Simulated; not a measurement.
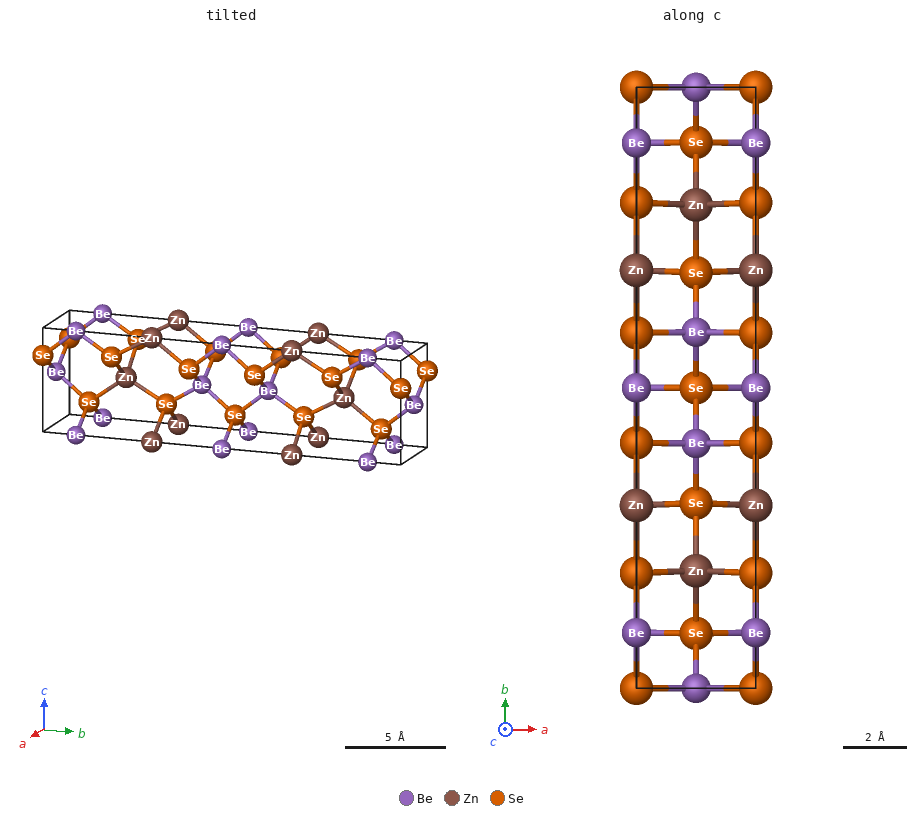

A ball-and-stick rendering, viewed slightly off an axis and along the c axis. The frame is the conventional unit cell; atoms at its boundary are shown with their periodic copies. Cell: a = 3.81 Å, b = 19.18 Å, c = 5.39 Å, α = 90.00°, β = 90.00°, γ = 90.00°.

The structure comes from a structure type filled with these elements by a generator (whether the compound takes this form wasn't checked). Earlier steps of the study, as a rule a relaxation of our own, may have changed the cell and positions, so they can lie some per cent off the listed ones. The program was used for an electronic-structure calculation on it.

Q: Caption:

A: Formula: Be3Zn2Se5. The atoms follow space group Imm2 (No. 44); the Bravais lattice is body-centred orthorhombic. Content of the cell: 6 Be, 4 Zn, 10 Se (Z = 2). Each Be atom has four Se in a tetrahedral arrangement at about 2.2 to 2.3 Å around it. Around each Zn lie four Se in a tetrahedral arrangement at about 2.4 Å. Se takes three kinds of site: 4d with three Zn and one Be in a distorted tetrahedral arrangement (about 2.4 Å to Zn, 2.2 Å to Be); 4d with three Be and one Zn in a distorted tetrahedral arrangement (about 2.3 Å to Be, 2.5 Å to Zn); 2a with four Be in a tetrahedral arrangement at about 2.3 Å. The bonds build a three-dimensional framework.

Theory: DFT PBE, scalar-relativistic, plane waves, PAW. Numerical settings: wavefunction cutoff 420 eV, k-points about 0.20 Å⁻¹ apart, Gaussian smearing of 0.02 eV, no spin polarisation.

Q: What does the calculation say: metal or gapped?

A: A semiconductor at this level, with a gap of 2.38 eV, direct.

Q: List the Bader charges.

A: Be +1.57 e; Zn +0.74 e; Se -1.56 to -0.96 e.

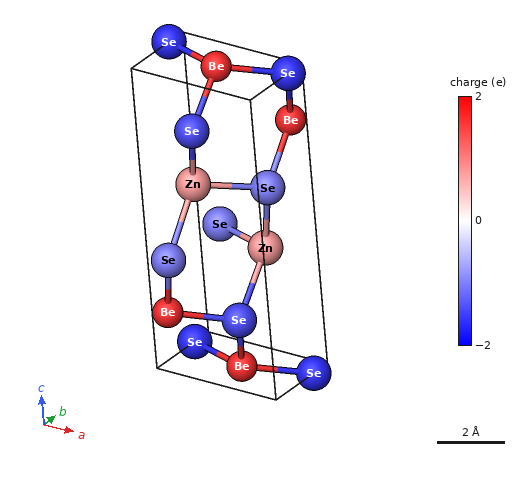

The atoms coloured by those charges. The run's cell of 10 atoms is drawn in a reduced setting, so axes and origin can differ from the first picture.

Q: Is this an equilibrium geometry for the method given?

A: Yes. All forces vanish to within 0.01 eV/Å. The pressure is 0.0 GPa, close to zero.

Timing: the PBE single point behind this (10 atoms in its input) took 10 min of wall time on 4 threads of Intel Xeon at 2.5 GHz (Skylake/Cascade Lake), with a peak memory of 4.3 GiB. Command: `dft run input.yaml --threads 4 --pin off --max-ram 8192MiB --backend cpu --events-out ev --progress --plain --runs-dir out`. The host was shared, so the time is rough. The program was a development build.
